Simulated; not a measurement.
# CHGe (doublet): PBE, BLYP, r2SCAN, B97M-V, PBE0, B3LYP, wB97M-V over vertical spin and charge gaps, def2-QZVPP

How well do these functionals follow the top wave-function level for CHGe (doublet) over vertical spin and charge gaps?

Computed with an electronic-structure code, Gaussian basis. Level: def2-QZVPP, all electrons in the functionals.

To be run: PBE, BLYP, r2SCAN, B97M-V, PBE0, B3LYP, wB97M-V, at charge 0, doublet; charge 0, quartet; charge 1, singlet; charge 1, triplet.

8 further runs of the same task are left out: 8 set aside as unsound or not needed. Runs told in other sessions of the task aren't counted.

### 1 The system

The geometry is a PBE0/def2-TZVP stationary point (not a proven minimum). No spin-orbit coupling is included. The filled d shell of Ge may be among the frozen orbitals whatever the setting's name suggests.

3 atoms, charge 0, spin multiplicity 2.

Atoms are counted from 1 here; the program's logs count them from 0.

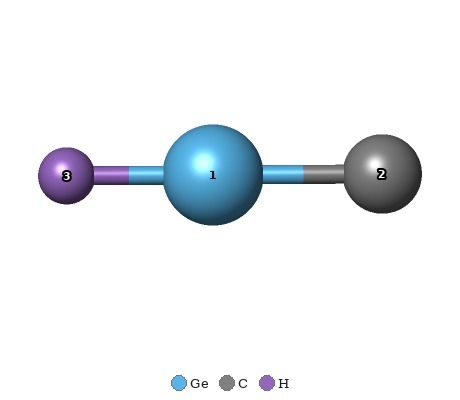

The structure; germanium blue, carbon grey, hydrogen purple; atoms are numbered from 1 in the order of the file.

No dispersion term is added; B97M-V, wB97M-V hold VV10 nonlocal correlation. B3LYP takes the VWN-RPA correlation.

The geometry shown and the zero of energy belong to the point charge 0, doublet. The yardstick, RCCSD(T), and other wave-function levels (R restricted, U unrestricted, valence and pair active spaces) come from earlier runs.

### 2 PBE, charge 0, doublet

File in.yaml:

```yaml
crystal:
  periodic: [false, false, false]
  atoms:
    - {symbol: Ge, position_ang: [0.000000, 0.000000, 0.080265]}
    - {symbol: C, position_ang: [0.000000, 0.000000, -1.701841]}
    - {symbol: H, position_ang: [0.000000, 0.000000, 1.621576]}
basis:
  gaussian: {orbitals: "def2-QZVPP.json"}
magnetization: {spin_polarized: true, initial_magnetization: 1}
hamiltonian: {xc: {name: PBE}}
output: {orbitals: {seedname: orbitals}}
```

Run with:

```sh
$ dft run in.yaml --threads 1 --pin off --events-out ev --progress --plain --max-ram 2393MiB
```

The log of the run (excerpt; [...] marks lines left out):

```text
Functional definition: PBE
  name "PBE"
  cite "Perdew, Burke & Ernzerhof, Phys. Rev. Lett. 77, 3865 (1996) doi:10.1103/PhysRevLett.77.3865"
  parent pbe
[...]
734 factors; their error is unknown
[...]
mean field -57557.05134947 eV, -2115.1826235224 hartree, gradient 1.6e-5 eV, S^2 0.753362; 8 other end points of the search recorded, 0 dependent functions left out
reference -57557.05138335 eV, -2115.1826247675 hartree; 20, 19 occupied and 156, 157 virtual orbitals, 734 factors
Total energy: -57557.05138335 eV, -2115.1826247675 hartree
```

It took 16 s on 1 thread of Arm Neoverse V2, shared host; peak memory 0.3 GiB.

From the report: ⟨S²⟩ of the determinant 0.753 (pure doublet: 0.75).

### 3 PBE, charge 0, quartet

in.yaml, as its differences from that of step 2:

```diff
@@ -8,3 +8,3 @@
   gaussian: {orbitals: "def2-QZVPP.json"}
-magnetization: {spin_polarized: true, initial_magnetization: 1}
+magnetization: {spin_polarized: true, initial_magnetization: 3}
 hamiltonian: {xc: {name: PBE}}
```

The command is unchanged.

The log of the run (excerpt; [...] marks lines left out):

```text
Functional definition: PBE
  name "PBE"
  cite "Perdew, Burke & Ernzerhof, Phys. Rev. Lett. 77, 3865 (1996) doi:10.1103/PhysRevLett.77.3865"
  parent pbe
[...]
734 factors; their error is unknown
[...]
mean field -57554.73632519 eV, -2115.0975479491 hartree, gradient 3.2e-5 eV, S^2 3.759928; 13 other end points of the search recorded, 0 dependent functions left out
reference -57554.73636211 eV, -2115.0975493061 hartree; 21, 18 occupied and 155, 158 virtual orbitals, 734 factors
Total energy: -57554.73636211 eV, -2115.0975493061 hartree
```

Wall time 33 s (1 thread of Arm Neoverse V2, shared host); peak memory 0.34 GiB.

From the report: ⟨S²⟩ of the determinant 3.760 (pure quartet: 3.75).

From charge 0, doublet: +2.315 eV.

### 4 PBE, charge 1, singlet

in.yaml, as its differences from that of step 3:

```diff
@@ -8,3 +8,4 @@
   gaussian: {orbitals: "def2-QZVPP.json"}
-magnetization: {spin_polarized: true, initial_magnetization: 3}
+total_charge: 1
+magnetization: {spin_polarized: true, initial_magnetization: 0}
 hamiltonian: {xc: {name: PBE}}
```

The command is unchanged.

The log of the run (excerpt; [...] marks lines left out):

```text
Functional definition: PBE
  name "PBE"
  cite "Perdew, Burke & Ernzerhof, Phys. Rev. Lett. 77, 3865 (1996) doi:10.1103/PhysRevLett.77.3865"
  parent pbe
[...]
734 factors; their error is unknown
[...]
mean field -57547.85134011 eV, -2114.8445294144 hartree, gradient 2.3e-5 eV, S^2 1.004343; 13 other end points of the search recorded, 0 dependent functions left out
reference -57547.85138036 eV, -2114.8445308935 hartree; 19, 19 occupied and 157, 157 virtual orbitals, 734 factors
Total energy: -57547.85138036 eV, -2114.8445308935 hartree
```

It took 40 s on 1 thread of Arm Neoverse V2, shared host; peak memory 0.35 GiB.

From the report: ⟨S²⟩ of the determinant 1.004 (pure singlet: 0.00). The determinant of PBE (⟨S²⟩ 1.00) is far from a pure spin state, so its energy mixes those of several spin states; that is harmless only where they are near-degenerate.

From charge 0, doublet: +9.200 eV.

### 5 PBE, charge 1, triplet

in.yaml, as its differences from that of step 4:

```diff
@@ -9,3 +9,3 @@
 total_charge: 1
-magnetization: {spin_polarized: true, initial_magnetization: 0}
+magnetization: {spin_polarized: true, initial_magnetization: 2}
 hamiltonian: {xc: {name: PBE}}
```

Launched as before.

The log of the run (excerpt; [...] marks lines left out):

```text
Functional definition: PBE
  name "PBE"
  cite "Perdew, Burke & Ernzerhof, Phys. Rev. Lett. 77, 3865 (1996) doi:10.1103/PhysRevLett.77.3865"
  parent pbe
[...]
734 factors; their error is unknown
[...]
mean field -57548.11747570 eV, -2114.8543097168 hartree, gradient 5.7e-5 eV, S^2 2.004972; 4 other end points of the search recorded, 0 dependent functions left out
reference -57548.11751819 eV, -2114.8543112785 hartree; 20, 18 occupied and 156, 158 virtual orbitals, 734 factors
Total energy: -57548.11751819 eV, -2114.8543112785 hartree
```

Run time: 12 s. Hardware: 1 thread of Arm Neoverse V2, shared host; peak memory 0.3 GiB.

From the report: ⟨S²⟩ of the determinant 2.005 (pure triplet: 2.00).

From charge 0, doublet: +8.934 eV.

### 6 BLYP, charge 0, doublet

File in.yaml:

```yaml
crystal:
  periodic: [false, false, false]
  atoms:
    - {symbol: Ge, position_ang: [0.000000, 0.000000, 0.080265]}
    - {symbol: C, position_ang: [0.000000, 0.000000, -1.701841]}
    - {symbol: H, position_ang: [0.000000, 0.000000, 1.621576]}
basis:
  gaussian: {orbitals: "def2-QZVPP.json"}
magnetization: {spin_polarized: true, initial_magnetization: 1}
hamiltonian: {xc: {name: BLYP}}
```

Launched as before.

The log of the run (excerpt; [...] marks lines left out):

```text
Functional definition: BLYP
  name "BLYP"
  cite "Becke, Phys. Rev. A 38, 3098 (1988) doi:10.1103/PhysRevA.38.3098"
  cite "Lee, Yang & Parr, Phys. Rev. B 37, 785 (1988) doi:10.1103/PhysRevB.37.785"
[...]
734 factors; their error is unknown
[...]
mean field -57568.48506926 eV, -2115.6028049748 hartree, gradient 5.0e-5 eV, S^2 0.753025; 6 other end points of the search recorded, 0 dependent functions left out
reference -57568.48533254 eV, -2115.6028146500 hartree; 20, 19 occupied and 156, 157 virtual orbitals, 734 factors
Total energy: -57568.48533254 eV, -2115.6028146500 hartree
```

It took 16 s on 1 thread of Arm Neoverse V2, shared host; peak memory 0.31 GiB.

From the report: ⟨S²⟩ of the determinant 0.753 (pure doublet: 0.75).

### 7 BLYP, charge 0, quartet

in.yaml, as its differences from that of step 6:

```diff
@@ -8,3 +8,3 @@
   gaussian: {orbitals: "def2-QZVPP.json"}
-magnetization: {spin_polarized: true, initial_magnetization: 1}
+magnetization: {spin_polarized: true, initial_magnetization: 3}
 hamiltonian: {xc: {name: BLYP}}
```

The command is unchanged.

The log of the run (excerpt; [...] marks lines left out):

```text
Functional definition: BLYP
  name "BLYP"
  cite "Becke, Phys. Rev. A 38, 3098 (1988) doi:10.1103/PhysRevA.38.3098"
  cite "Lee, Yang & Parr, Phys. Rev. B 37, 785 (1988) doi:10.1103/PhysRevB.37.785"
[...]
734 factors; their error is unknown
[...]
mean field -57566.04280833 eV, -2115.5130535408 hartree, gradient 6.3e-6 eV, S^2 3.757285; 13 other end points of the search recorded, 0 dependent functions left out
reference -57566.04307413 eV, -2115.5130633088 hartree; 21, 18 occupied and 155, 158 virtual orbitals, 734 factors
Total energy: -57566.04307413 eV, -2115.5130633088 hartree
```

Run time: 37 s. Hardware: 1 thread of Arm Neoverse V2, shared host; peak memory 0.37 GiB.

From the report: ⟨S²⟩ of the determinant 3.757 (pure quartet: 3.75).

From charge 0, doublet: +2.442 eV.

### 8 BLYP, charge 1, singlet

in.yaml, as its differences from that of step 7:

```diff
@@ -8,3 +8,4 @@
   gaussian: {orbitals: "def2-QZVPP.json"}
-magnetization: {spin_polarized: true, initial_magnetization: 3}
+total_charge: 1
+magnetization: {spin_polarized: true, initial_magnetization: 0}
 hamiltonian: {xc: {name: BLYP}}
```

Same command.

The log of the run (excerpt; [...] marks lines left out):

```text
Functional definition: BLYP
  name "BLYP"
  cite "Becke, Phys. Rev. A 38, 3098 (1988) doi:10.1103/PhysRevA.38.3098"
  cite "Lee, Yang & Parr, Phys. Rev. B 37, 785 (1988) doi:10.1103/PhysRevB.37.785"
[...]
734 factors; their error is unknown
[...]
mean field -57559.40596476 eV, -2115.2691540382 hartree, gradient 1.5e-5 eV, S^2 1.003326; 12 other end points of the search recorded, 0 dependent functions left out
reference -57559.40624120 eV, -2115.2691641971 hartree; 19, 19 occupied and 157, 157 virtual orbitals, 734 factors
Total energy: -57559.40624120 eV, -2115.2691641971 hartree
```

Wall time 42 s (1 thread of Arm Neoverse V2, shared host); peak memory 0.35 GiB.

From the report: ⟨S²⟩ of the determinant 1.003 (pure singlet: 0.00). The determinant of BLYP (⟨S²⟩ 1.00) is far from a pure spin state, so its energy mixes those of several spin states; that is harmless only where they are near-degenerate.

From charge 0, doublet: +9.079 eV.

### 9 BLYP, charge 1, triplet

in.yaml, as its differences from that of step 8:

```diff
@@ -9,3 +9,3 @@
 total_charge: 1
-magnetization: {spin_polarized: true, initial_magnetization: 0}
+magnetization: {spin_polarized: true, initial_magnetization: 2}
 hamiltonian: {xc: {name: BLYP}}
```

Same command.

The log of the run (excerpt; [...] marks lines left out):

```text
Functional definition: BLYP
  name "BLYP"
  cite "Becke, Phys. Rev. A 38, 3098 (1988) doi:10.1103/PhysRevA.38.3098"
  cite "Lee, Yang & Parr, Phys. Rev. B 37, 785 (1988) doi:10.1103/PhysRevB.37.785"
[...]
734 factors; their error is unknown
[...]
mean field -57559.61626945 eV, -2115.2768825929 hartree, gradient 2.1e-5 eV, S^2 2.003740; 5 other end points of the search recorded, 0 dependent functions left out
reference -57559.61654800 eV, -2115.2768928297 hartree; 20, 18 occupied and 156, 158 virtual orbitals, 734 factors
Total energy: -57559.61654800 eV, -2115.2768928297 hartree
```

Wall time 14 s (1 thread of Arm Neoverse V2, shared host); peak memory 0.3 GiB.

From the report: ⟨S²⟩ of the determinant 2.004 (pure triplet: 2.00).

From charge 0, doublet: +8.869 eV.

### 10 r2SCAN, charge 0, doublet

in.yaml, as its differences from that of step 9:

```diff
@@ -8,4 +8,3 @@
   gaussian: {orbitals: "def2-QZVPP.json"}
-total_charge: 1
-magnetization: {spin_polarized: true, initial_magnetization: 2}
-hamiltonian: {xc: {name: BLYP}}
+magnetization: {spin_polarized: true, initial_magnetization: 1}
+hamiltonian: {xc: {name: r2SCAN}}
```

Same command.

The log of the run (excerpt; [...] marks lines left out):

```text
Functional definition: r2SCAN
  name "r2SCAN"
  cite "Furness, Kaplan, Ning, Perdew & Sun, J. Phys. Chem. Lett. 11, 8208 (2020) doi:10.1021/acs.jpclett.0c02405"
  cite "Furness, Kaplan, Ning, Perdew & Sun, J. Phys. Chem. Lett. 11, 9248 (2020) doi:10.1021/acs.jpclett.0c03077"
  parent r2scan
[...]
734 factors; their error is unknown
[...]
mean field -57565.85124857 eV, -2115.5060138496 hartree, gradient 1.7e-5 eV, S^2 0.757799; 4 other end points of the search recorded, 0 dependent functions left out
reference -57565.85126329 eV, -2115.5060143904 hartree; 20, 19 occupied and 156, 157 virtual orbitals, 734 factors
Total energy: -57565.85126329 eV, -2115.5060143904 hartree
```

It took 24 s on 1 thread of Arm Neoverse V2, shared host; peak memory 0.31 GiB.

From the report: ⟨S²⟩ of the determinant 0.758 (pure doublet: 0.75).

### 11 r2SCAN, charge 0, quartet

in.yaml, as its differences from that of step 10:

```diff
@@ -8,3 +8,3 @@
   gaussian: {orbitals: "def2-QZVPP.json"}
-magnetization: {spin_polarized: true, initial_magnetization: 1}
+magnetization: {spin_polarized: true, initial_magnetization: 3}
 hamiltonian: {xc: {name: r2SCAN}}
```

The command is unchanged.

The log of the run (excerpt; [...] marks lines left out):

```text
Functional definition: r2SCAN
  name "r2SCAN"
  cite "Furness, Kaplan, Ning, Perdew & Sun, J. Phys. Chem. Lett. 11, 8208 (2020) doi:10.1021/acs.jpclett.0c02405"
  cite "Furness, Kaplan, Ning, Perdew & Sun, J. Phys. Chem. Lett. 11, 9248 (2020) doi:10.1021/acs.jpclett.0c03077"
  parent r2scan
[...]
734 factors; their error is unknown
[...]
mean field -57563.73329575 eV, -2115.4281805189 hartree, gradient 1.4e-5 eV, S^2 3.773331; 13 other end points of the search recorded, 0 dependent functions left out
reference -57563.73331080 eV, -2115.4281810721 hartree; 21, 18 occupied and 155, 158 virtual orbitals, 734 factors
Total energy: -57563.73331080 eV, -2115.4281810721 hartree
```

It took 97 s on 1 thread of Arm Neoverse V2, shared host; peak memory 0.42 GiB.

From the report: ⟨S²⟩ of the determinant 3.773 (pure quartet: 3.75).

From charge 0, doublet: +2.118 eV.

### 12 r2SCAN, charge 1, singlet

in.yaml, as its differences from that of step 11:

```diff
@@ -8,3 +8,4 @@
   gaussian: {orbitals: "def2-QZVPP.json"}
-magnetization: {spin_polarized: true, initial_magnetization: 3}
+total_charge: 1
+magnetization: {spin_polarized: true, initial_magnetization: 0}
 hamiltonian: {xc: {name: r2SCAN}}
```

Same command.

The log of the run (excerpt; [...] marks lines left out):

```text
Functional definition: r2SCAN
  name "r2SCAN"
  cite "Furness, Kaplan, Ning, Perdew & Sun, J. Phys. Chem. Lett. 11, 8208 (2020) doi:10.1021/acs.jpclett.0c02405"
  cite "Furness, Kaplan, Ning, Perdew & Sun, J. Phys. Chem. Lett. 11, 9248 (2020) doi:10.1021/acs.jpclett.0c03077"
  parent r2scan
[...]
734 factors; their error is unknown
[...]
mean field -57556.76066002 eV, -2115.1719408821 hartree, gradient 5.9e-5 eV, S^2 1.009832; 6 other end points of the search recorded, 0 dependent functions left out
reference -57556.76067568 eV, -2115.1719414578 hartree; 19, 19 occupied and 157, 157 virtual orbitals, 734 factors
Total energy: -57556.76067568 eV, -2115.1719414578 hartree
```

Wall time 40 s (1 thread of Arm Neoverse V2, shared host); peak memory 0.34 GiB.

From the report: ⟨S²⟩ of the determinant 1.010 (pure singlet: 0.00). The determinant of r2SCAN (⟨S²⟩ 1.01) is far from a pure spin state, so its energy mixes those of several spin states; that is harmless only where they are near-degenerate.

From charge 0, doublet: +9.091 eV.

### 13 r2SCAN, charge 1, triplet

in.yaml, as its differences from that of step 12:

```diff
@@ -9,3 +9,3 @@
 total_charge: 1
-magnetization: {spin_polarized: true, initial_magnetization: 0}
+magnetization: {spin_polarized: true, initial_magnetization: 2}
 hamiltonian: {xc: {name: r2SCAN}}
```

Launched as before.

The log of the run (excerpt; [...] marks lines left out):

```text
Functional definition: r2SCAN
  name "r2SCAN"
  cite "Furness, Kaplan, Ning, Perdew & Sun, J. Phys. Chem. Lett. 11, 8208 (2020) doi:10.1021/acs.jpclett.0c02405"
  cite "Furness, Kaplan, Ning, Perdew & Sun, J. Phys. Chem. Lett. 11, 9248 (2020) doi:10.1021/acs.jpclett.0c03077"
  parent r2scan
[...]
734 factors; their error is unknown
[...]
mean field -57556.93306568 eV, -2115.1782766731 hartree, gradient 7.8e-6 eV, S^2 2.012139; 5 other end points of the search recorded, 0 dependent functions left out
reference -57556.93308172 eV, -2115.1782772628 hartree; 20, 18 occupied and 156, 158 virtual orbitals, 734 factors
Total energy: -57556.93308172 eV, -2115.1782772628 hartree
```

Wall time 42 s (1 thread of Arm Neoverse V2, shared host); peak memory 0.37 GiB.

From the report: ⟨S²⟩ of the determinant 2.012 (pure triplet: 2.00).

From charge 0, doublet: +8.918 eV.

### 14 B97M-V, charge 0, doublet

in.yaml, as its differences from that of step 13:

```diff
@@ -8,4 +8,3 @@
   gaussian: {orbitals: "def2-QZVPP.json"}
-total_charge: 1
-magnetization: {spin_polarized: true, initial_magnetization: 2}
-hamiltonian: {xc: {name: r2SCAN}}
+magnetization: {spin_polarized: true, initial_magnetization: 1}
+hamiltonian: {xc: {name: B97M-V}}
```

The command is unchanged.

The log of the run (excerpt; [...] marks lines left out):

```text
Functional definition: B97M-V
  name "B97M-V"
  cite "Mardirossian & Head-Gordon, J. Chem. Phys. 142, 074111 (2015) doi:10.1063/1.4907719"
  cite "Becke, J. Chem. Phys. 107, 8554 (1997) doi:10.1063/1.475007"
  cite "Vydrov & Van Voorhis, J. Chem. Phys. 133, 244103 (2010) doi:10.1063/1.3521275"
  # Of w^i u^j: cxij and so on, Table III.
[...]
  gx(w, u) = cx00 + cx01*u + cx02*u^2 + (cx10 + cx11*u)*w
[...]
  gos(w, u) = cos00 + cos01*u + cos03*u^3 + cos10*w + cos32*w^3*u^2
[...]
      + integral(e_c_pw_mod_opposite_spin*gos(b97_w_opposite, b97_u_opposite)) + vv10(b, c)
734 factors; their error is unknown
[...]
mean field -57556.16798861 eV, -2115.1501606095 hartree, gradient 5.1e-5 eV, S^2 0.757218; 7 other end points of the search recorded, 0 dependent functions left out
reference -57556.16803871 eV, -2115.1501624508 hartree; 20, 19 occupied and 156, 157 virtual orbitals, 734 factors
Total energy: -57556.16803871 eV, -2115.1501624508 hartree
```

Wall time 68 s (1 thread of Arm Neoverse V2, shared host); peak memory 0.39 GiB.

From the report: ⟨S²⟩ of the determinant 0.757 (pure doublet: 0.75).

### 15 B97M-V, charge 0, quartet

in.yaml, as its differences from that of step 14:

```diff
@@ -8,3 +8,3 @@
   gaussian: {orbitals: "def2-QZVPP.json"}
-magnetization: {spin_polarized: true, initial_magnetization: 1}
+magnetization: {spin_polarized: true, initial_magnetization: 3}
 hamiltonian: {xc: {name: B97M-V}}
```

The command is unchanged.

The log of the run (excerpt; [...] marks lines left out):

```text
Functional definition: B97M-V
  name "B97M-V"
  cite "Mardirossian & Head-Gordon, J. Chem. Phys. 142, 074111 (2015) doi:10.1063/1.4907719"
  cite "Becke, J. Chem. Phys. 107, 8554 (1997) doi:10.1063/1.475007"
  cite "Vydrov & Van Voorhis, J. Chem. Phys. 133, 244103 (2010) doi:10.1063/1.3521275"
  # Of w^i u^j: cxij and so on, Table III.
[...]
  gx(w, u) = cx00 + cx01*u + cx02*u^2 + (cx10 + cx11*u)*w
[...]
  gos(w, u) = cos00 + cos01*u + cos03*u^3 + cos10*w + cos32*w^3*u^2
[...]
      + integral(e_c_pw_mod_opposite_spin*gos(b97_w_opposite, b97_u_opposite)) + vv10(b, c)
734 factors; their error is unknown
[...]
mean field -57553.90507949 eV, -2115.0670002332 hartree, gradient 2.1e-5 eV, S^2 3.762793; 14 other end points of the search recorded, 0 dependent functions left out
reference -57553.90513351 eV, -2115.0670022183 hartree; 21, 18 occupied and 155, 158 virtual orbitals, 734 factors
Total energy: -57553.90513351 eV, -2115.0670022183 hartree
```

It took 1.9 min on 1 thread of Arm Neoverse V2, shared host; peak memory 0.44 GiB.

From the report: ⟨S²⟩ of the determinant 3.763 (pure quartet: 3.75).

From charge 0, doublet: +2.263 eV.

### 16 B97M-V, charge 1, singlet

in.yaml, as its differences from that of step 15:

```diff
@@ -8,3 +8,4 @@
   gaussian: {orbitals: "def2-QZVPP.json"}
-magnetization: {spin_polarized: true, initial_magnetization: 3}
+total_charge: 1
+magnetization: {spin_polarized: true, initial_magnetization: 0}
 hamiltonian: {xc: {name: B97M-V}}
```

Launched as before.

The log of the run (excerpt; [...] marks lines left out):

```text
Functional definition: B97M-V
  name "B97M-V"
  cite "Mardirossian & Head-Gordon, J. Chem. Phys. 142, 074111 (2015) doi:10.1063/1.4907719"
  cite "Becke, J. Chem. Phys. 107, 8554 (1997) doi:10.1063/1.475007"
  cite "Vydrov & Van Voorhis, J. Chem. Phys. 133, 244103 (2010) doi:10.1063/1.3521275"
  # Of w^i u^j: cxij and so on, Table III.
[...]
  gx(w, u) = cx00 + cx01*u + cx02*u^2 + (cx10 + cx11*u)*w
[...]
  gos(w, u) = cos00 + cos01*u + cos03*u^3 + cos10*w + cos32*w^3*u^2
[...]
      + integral(e_c_pw_mod_opposite_spin*gos(b97_w_opposite, b97_u_opposite)) + vv10(b, c)
734 factors; their error is unknown
[...]
mean field -57547.05037721 eV, -2114.8150945709 hartree, gradient 7.7e-5 eV, S^2 1.004978; 13 other end points of the search recorded, 0 dependent functions left out
reference -57547.05043570 eV, -2114.8150967202 hartree; 19, 19 occupied and 157, 157 virtual orbitals, 734 factors
Total energy: -57547.05043570 eV, -2114.8150967202 hartree
```

Wall time 2.3 min (1 thread of Arm Neoverse V2, shared host); peak memory 0.44 GiB.

From the report: ⟨S²⟩ of the determinant 1.005 (pure singlet: 0.00). The determinant of B97M-V (⟨S²⟩ 1.00) is far from a pure spin state, so its energy mixes those of several spin states; that is harmless only where they are near-degenerate.

From charge 0, doublet: +9.118 eV.

### 17 B97M-V, charge 1, triplet

in.yaml, as its differences from that of step 16:

```diff
@@ -9,3 +9,3 @@
 total_charge: 1
-magnetization: {spin_polarized: true, initial_magnetization: 0}
+magnetization: {spin_polarized: true, initial_magnetization: 2}
 hamiltonian: {xc: {name: B97M-V}}
```

Launched as before.

The log of the run (excerpt; [...] marks lines left out):

```text
Functional definition: B97M-V
  name "B97M-V"
  cite "Mardirossian & Head-Gordon, J. Chem. Phys. 142, 074111 (2015) doi:10.1063/1.4907719"
  cite "Becke, J. Chem. Phys. 107, 8554 (1997) doi:10.1063/1.475007"
  cite "Vydrov & Van Voorhis, J. Chem. Phys. 133, 244103 (2010) doi:10.1063/1.3521275"
  # Of w^i u^j: cxij and so on, Table III.
[...]
  gx(w, u) = cx00 + cx01*u + cx02*u^2 + (cx10 + cx11*u)*w
[...]
  gos(w, u) = cos00 + cos01*u + cos03*u^3 + cos10*w + cos32*w^3*u^2
[...]
      + integral(e_c_pw_mod_opposite_spin*gos(b97_w_opposite, b97_u_opposite)) + vv10(b, c)
734 factors; their error is unknown
[...]
mean field -57547.35947305 eV, -2114.8264536335 hartree, gradient 5.8e-5 eV, S^2 2.006327; 5 other end points of the search recorded, 0 dependent functions left out
reference -57547.35953417 eV, -2114.8264558793 hartree; 20, 18 occupied and 156, 158 virtual orbitals, 734 factors
Total energy: -57547.35953417 eV, -2114.8264558793 hartree
```

Run time: 47 s. Hardware: 1 thread of Arm Neoverse V2, shared host; peak memory 0.38 GiB.

From the report: ⟨S²⟩ of the determinant 2.006 (pure triplet: 2.00).

From charge 0, doublet: +8.809 eV.

[end of part 1 of 2]
